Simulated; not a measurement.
# Run report: BaTe, single-point calculation

BaTe (Fm-3m, 2 atoms in the cell), computed with DFT, PBEsol, plane waves, PAW, no spin polarisation.

The structure derives from an entry of the Crystallography Open Database. The geometry comes from this level: r2SCAN.

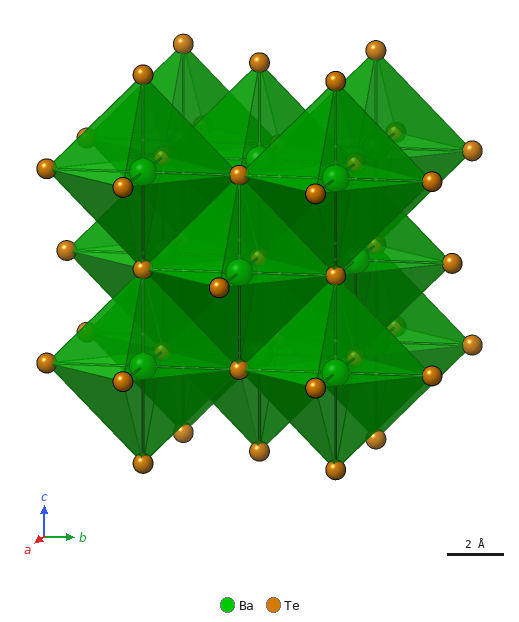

The structure (polyhedral view of the cell 4 times as large as that of the calculation, set on its symmetry axes, seen slightly off an axis; polyhedra are completed across the faces of the cell). An atom can appear more than once, as a periodic image.

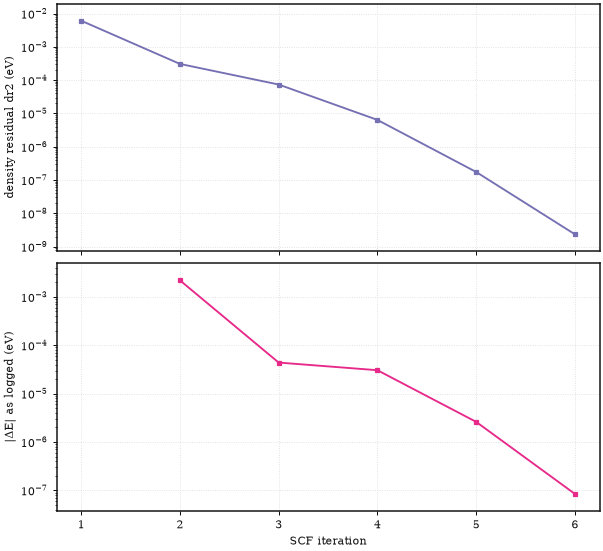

Convergence of the self-consistent field: density residual dr2 and size of the energy change against the SCF iteration. The residual falls at every step.

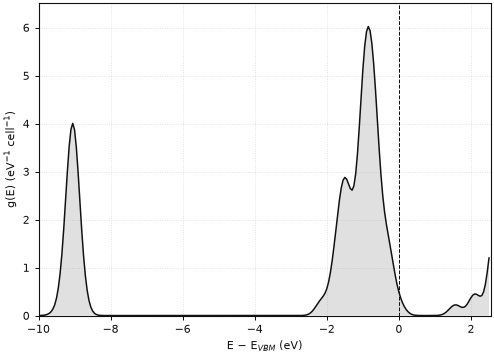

Density of states (the curve is built from the levels of the k mesh with Gaussians 0.4 eV wide, which also blur the band edges), with energies from the valence-band top. There is a gap of 1.56 eV on the k-point mesh. Small ripples come from the finite k-point mesh.

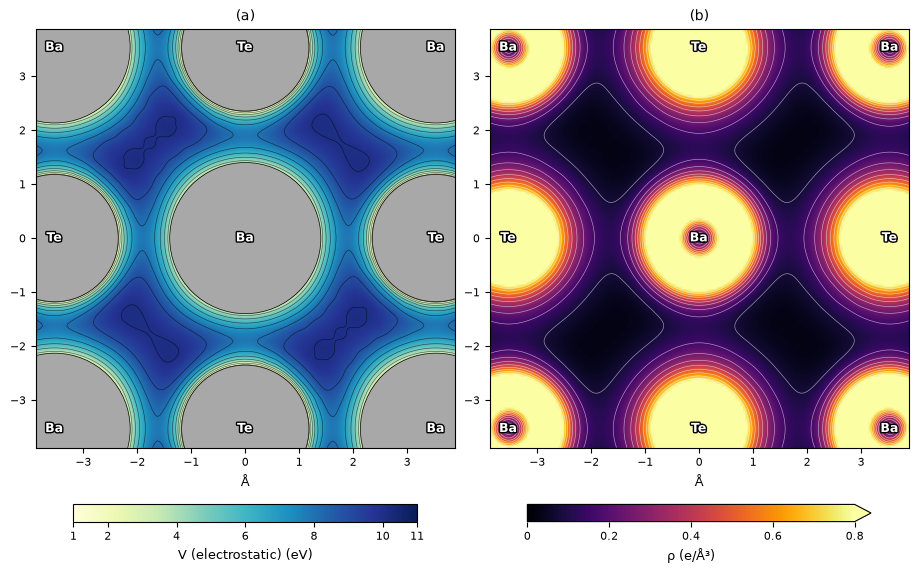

(a) electrostatic potential (local pseudopotential plus Hartree) felt by an electron; (b) valence charge density (pseudo) on the (001) plane of the conventional cell. Grey discs, where drawn, cover atomic cores. Atoms in the plane: Ba and Te. Ba–Te (3.53 Å): ρ is about 0.13 e/Å³ halfway. Away from the nuclei the density in this plane falls to 0.03 e/Å³ at its lowest. Outside the cores the potential energy rises away from the atoms and is highest about 2.1 Å from the nearest atoms; outside the discs it spans about 8 eV, and its zero is arbitrary. In a PAW calculation such maps are meaningful between the atoms, not at the nuclei.

These pictures come from the run below.

Input file:
```yaml
crystal:
  lattice:
    - [0.0, 3.532379313, 3.532379313]
    - [3.532379313, 0.0, 3.532379313]
    - [3.532379313, 3.532379313, 0.0]
  atoms:
    - { symbol: Ba, position: [0.0, 0.0, 0.0] }
    - { symbol: Te, position: [0.5, 0.5, 0.5] }
kpoints:
  mp_grid: { grid: [4, 4, 4] }
hamiltonian:
  xc: pbesol
scf:
  occupations: { method: fixed }
  n_extra_bands: 4
output:
  forces: true
  stress: true
  eigenvalues: true
  write_density: true
  write_potential: true
  elf: true
  volumetric_format: npy
```

Launched with:
```bash
dft run input.yaml --threads 4 --pin off --max-ram 3686MiB --backend cpu --events-out ev --progress --plain --runs-dir out
```

Log:
```
scf.n_extra_bands = 4 over 13 filled bands (N_el = 26.0): the run solves 17 bands
Engine: dft, aarch64-unknown-linux-gnu
Pseudopotentials: kind: paw
Pseudopotential: Ba, paw, valence charge 10, recommended cutoff 420 eV (normal), Ba.paw
Pseudopotential: Te, paw, valence charge 16, recommended cutoff 420 eV (normal), Te.paw
Functional definition: PBEsol
  exchange = pbesol_x
  correlation = pbesol_c
Crystal: 2 atoms, lattice volume = 88.152 Å³
Basis set: ecut = 420 eV, 1759 PW (Γ), exchange–correlation on 72×72×72 points (8 copies of the dense FFT grid, shifted against one another)
Bands: 17, of which v1, the nominal top of the filled ones, is band 13 counted from 1 (12 counted from 0)
Symmetry: 48 space group operations
Space group: Fm-3m (ITA 225), of the structure as read, at distance tolerance 4.5e-5 Å
k-points: 8 of 64
Non-local potential: Ba, projectors of the file, l = 0: 3, l = 1: 2, l = 2: 2, l = 3: 2
Non-local potential: Te, projectors of the file, l = 0: 2, l = 1: 2, l = 2: 2, l = 3: 2
PAW form: soft (Blöchl's): semilocal exchange-correlation on the pseudo side does not see the compensation charge
PAW frozen core: Ba, regenerated for the run's functional, and the local potential with it (the file was generated under x = pbe(κ = 0.804, μ = 0.2195149727645171), c = pbe(β = 0.06672455060314922))
PAW frozen core: Te, regenerated for the run's functional, and the local potential with it (the file was generated under x = pbe(κ = 0.804, μ = 0.2195149727645171), c = pbe(β = 0.06672455060314922))
PAW one-centre angular grid: Ba, 194 points (default); XC on 64 Gauss nodes
PAW one-centre angular grid: Te, 590 points (default); XC on 64 Gauss nodes
Initial density: superposition of atomic densities (neutral atoms: chi_scale 0, normalization atom), corrected by the library's trained network
Initial wavefunctions: pseudopotential atomic-orbital guess
Functional: x = pbesol(κ = 0.804, μ = 0.12345679012345678), c = pbesol(β = 0.046)
SCF iter   1: F=—  HF=-12767.680484 eV  |F-HF|=—  |Δ(HF+E_count)|=         —  Δρ=1.89e-3  dr2=6.11e-3  ethr=1.77e-3  ⟨swp⟩=5.9  Hψ=665  notcnv=0  defer=10
preconditioner: auto → none  [insulator: Δε(μ)=1.516 eV  Ē_g=11.116 eV  n_scr=14 (ndim 8)  ℏωp=14.8 eV  f_vac=0.013  ε∞_Penn≈2.8]
SCF iter   2: F=—  HF=-12767.678287 eV  |F-HF|=—  |Δ(HF+E_count)|=   2.20e-3  Δρ=7.19e-4  dr2=3.08e-4  ethr=2.35e-5  ⟨swp⟩=3.6  Hψ=325  notcnv=0  defer=13
SCF iter   3: F=—  HF=-12767.678330 eV  |F-HF|=—  |Δ(HF+E_count)|=   4.39e-5  Δρ=3.62e-4  dr2=7.40e-5  ethr=1.19e-6  ⟨swp⟩=2.0  Hψ=179  notcnv=0  defer=14
SCF iter   4: F=—  HF=-12767.678361 eV  |F-HF|=—  |Δ(HF+E_count)|=   3.05e-5  Δρ=1.12e-4  dr2=6.41e-6  ethr=2.85e-7  ⟨swp⟩=1.2  Hψ=148  notcnv=0  defer=6
SCF iter   5: F=—  HF=-12767.678364 eV  |F-HF|=—  |Δ(HF+E_count)|=   2.61e-6  Δρ=1.84e-5  dr2=1.75e-7  ethr=2.46e-8  ⟨swp⟩=2.0  Hψ=164  notcnv=0  defer=6
SCF iter   6: F=-12767.678364 eV  HF=-12767.678364 eV  |F-HF|=4.06e-10  |Δ(HF+E_count)|=   8.45e-8  Δρ=1.28e-6  dr2=2.35e-9  ethr=3.85e-10  ⟨swp⟩=12.9  Hψ=1288  notcnv=0
SCF 1 converged in 6 iterations: F = -12767.678364 eV  dr2 = 2.35e-9
  greatest PAW one-centre occupation: 0.998 electrons in one spin orbital (limit 2), on the Te atom at site 1 (counted from 0), in its partial waves of l = 2
SCF converged after 6 iterations
Free energy (F): -12767.678364 eV
Harris-Foulkes:  -12767.678364 eV  (|F-HF|=4.06e-10)
Internal energy: -12767.678364 eV  (E = F + TS)
E sigma→0 (E₀):  -12767.678364 eV
Fermi energy:    5.990211 eV
--- Per-component energies (eV) ---
  E_band       = -343.885295
  E_kinetic    = 349.139147
  E_local      = -1880.786634  (includes V_loc(G=0)·N_el)
  E_nonlocal   = -249.284960
  E_hartree    = 1047.743016
  E_xc         = -290.441023
  E_vxc        = -240.056596  (∫ρ·V_xc dr)
  E_paw        = -9725.777203  (= ΣΔE_a)
  E_vpaw       = -418.383140  (= ΣTr[D̂ρ^β])
  E_aug_tail   = -0.000185  (compensation charges beyond the density's cutoff)
  E_ewald      = -2018.796770
  E_core_change = 0.526248  (= ΣΔE_core)
  E_smearing   = -0.000000  (= −TS)
  E_closure    = -0.000000  (closes the sum)
  Σ components = -12767.678364   (vs F -12767.678364, Δ=0.00e0)
--- Forces (eV/Å), atoms counted from 1 ---
  atom   1  Ba    -0.00000000     0.00000000    -0.00000000
  atom   2  Te     0.00000000    -0.00000000    -0.00000000
  max |Σ_I F_I| component: 3.42e-29 eV/Å
--- Stress (GPa, compression-positive) ---
       -1.458830      -0.000000       0.000000
       -0.000000      -1.458830      -0.000000
        0.000000       0.000000      -1.458830
  P = ⅓ Tr σ = -1.4588 GPa (-14.588 kbar)
--- Band table (eV; the first three rows and the last of 8) ---
  k-point 0: bands = ["-28.8564", "-28.8564", "-28.8480", "-28.8480", "-28.8480", "-20.9758", "-6.1046", "-6.1046", "-6.1046", "-3.4820", "5.9902", "5.9902", "5.9902", "8.7004", "8.9477", "8.9477", "8.9477"]
  k-point 1: bands = ["-28.8564", "-28.8564", "-28.8479", "-28.8479", "-28.8479", "-20.9700", "-6.3129", "-6.1099", "-6.1099", "-3.1370", "4.6762", "5.3849", "5.3849", "9.0476", "9.6241", "9.6241", "10.6239"]
  k-point 2: bands = ["-28.8564", "-28.8564", "-28.8479", "-28.8478", "-28.8478", "-20.9642", "-6.4881", "-6.1152", "-6.1152", "-2.8103", "3.8473", "4.9626", "4.9626", "9.9833", "10.6964", "10.8600", "10.8600"]
  k-point 7: bands = ["-28.8566", "-28.8564", "-28.8479", "-28.8479", "-28.8477", "-20.9600", "-6.2415", "-6.2391", "-6.2391", "-3.1002", "4.7903", "5.0950", "5.0950", "9.4447", "9.4447", "10.7382", "11.0389"]
```

File v_z.tsv:
```
# z_ang	v_es[eV]	v_tot[eV]
# format = dft-planar-average/11
# xc	pbesol
# density_cutoff_ev	1680
# datasets	Ba=:simpson_from_first_knot:soft:shift=-1146388	Te=:simpson_from_first_knot:soft:shift=-1325009
# lattice	0.000000000	3.532379313	3.532379313
# lattice	3.532379313	0.000000000	3.532379313
# lattice	3.532379313	3.532379313	0.000000000
# sites	2
# site	56	0.000000000	0.000000000	0.000000000
# site	52	3.532379313	3.532379313	3.532379313
0.000000	1.478922e0	-7.283190e0
0.138765	1.571875e0	-7.172008e0
0.277530	1.846242e0	-6.844233e0
0.416295	2.287590e0	-6.319073e0
0.555060	2.873485e0	-5.627260e0
0.693825	3.570901e0	-4.811815e0
0.832590	4.332934e0	-3.931616e0
0.971355	5.090423e0	-3.069939e0
1.110120	5.733873e0	-2.348285e0
1.248885	6.097989e0	-1.939281e0
1.387650	6.139443e0	-1.892360e0
1.526415	6.028103e0	-2.046611e0
1.665180	6.004980e0	-2.169527e0
1.803945	6.227140e0	-2.098201e0
1.942710	6.713989e0	-1.785588e0
2.081474	7.383946e0	-1.279950e0
2.220239	8.079329e0	-7.175598e-1
2.359004	8.607453e0	-2.777985e-1
2.497769	8.804758e0	-1.119116e-1
2.636534	8.607453e0	-2.777985e-1
2.775299	8.079329e0	-7.175598e-1
2.914064	7.383946e0	-1.279950e0
3.052829	6.713989e0	-1.785588e0
3.191594	6.227140e0	-2.098201e0
3.330359	6.004980e0	-2.169527e0
3.469124	6.028103e0	-2.046611e0
3.607889	6.139443e0	-1.892360e0
3.746654	6.097989e0	-1.939281e0
3.885419	5.733873e0	-2.348285e0
4.024184	5.090423e0	-3.069939e0
4.162949	4.332934e0	-3.931616e0
4.301714	3.570901e0	-4.811815e0
4.440479	2.873485e0	-5.627260e0
4.579244	2.287590e0	-6.319073e0
4.718009	1.846242e0	-6.844233e0
4.856774	1.571875e0	-7.172008e0
```

Key numbers:

```tsv
quantity	value
outcome	converged
space group (tolerance 0.01 Å)	Fm-3m (225)
electrons treated	26
free energy	−12767.6784 eV
Fermi energy	5.990 eV
gap on the k-point mesh	1.56 eV
pressure	−1.46 GPa
largest force (length of the vector)	under 0.001 eV/Å
hardware	4 threads of Arm Neoverse N1, 112 GiB of memory available, shared host
wall time	0.95 s (CPU time 2.8 s)
peak memory	0.36 GiB
```

Remarks:

Spin-orbit coupling is left out, which matters for Te.
